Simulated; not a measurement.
# Formation energy of V_O(1) in In₆TeO₁₂

An O vacancy (V_O(1)) in In₆TeO₁₂ (R3̄), in a supercell of 57 atoms. The energies are LDA results of an electronic-structure code, at geometries from PBEsol. The number in brackets tells inequivalent sites apart, in the order of the run's input. Formation energies are given with chemical potentials of the pure elements. For O this is the O-rich limit, where the defect costs the most; other conditions shift all charge states alike. Each straight piece belongs to one charge state, whose charge is the slope; dots mark the transition levels.

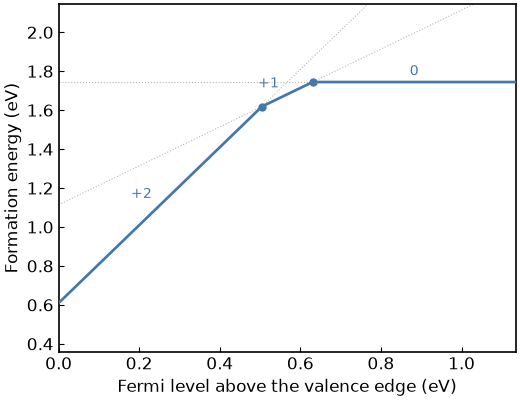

From the valence edge to the conduction edge the lowest charge state goes +2 → +1 → 0. The transition levels are ε(+2/+1) = 0.50 eV and ε(+1/0) = 0.63 eV above the valence edge.

Charge states from +2 to −1 were run. In charge state −1 carriers would sit in a band of the host, so it is left out. Charged states carry corrections for the periodic images and the potential's zero, of up to 0.24 eV. LDA gives a gap of 1.13 eV, probably less than the measured one, and it can misplace deep levels by several tenths of an eV. The host's structure is taken as given; whether In₆TeO₁₂ has it at room conditions isn't tested.

Values given without a source come from calculations.

Measured cost of this study's runs, whether or not they are used above, all on 4 threads of Arm Neoverse V2, shared host:

| run | level | formula | atoms | charge | k-mesh | cutoff | wall time |
| --- | --- | --- | --- | --- | --- | --- | --- |
| SCF | LDA, spin-polarised | In18Te3O35 | 56 | -1 | 1×1×1 | 420 eV | 16 s |
| SCF | LDA | In18Te3O35 | 56 | 0 | 1×1×1 | 420 eV | 7 s |
| SCF | LDA, spin-polarised | In18Te3O35 | 56 | +1 | 1×1×1 | 420 eV | 16 s |
| SCF | LDA | In18Te3O35 | 56 | +2 | 1×1×1 | 420 eV | 7.1 s |
| SCF | LDA | In6TeO12 | 57 | 0 | 1×1×1 | 420 eV | 10 s |
| place-levels (post-processing) | LDA | In18Te3O35 | 56 | 0 | – | – | 0.3 s |

Each time is that of one step. Some steps read the files of earlier runs, which need not all be listed here.
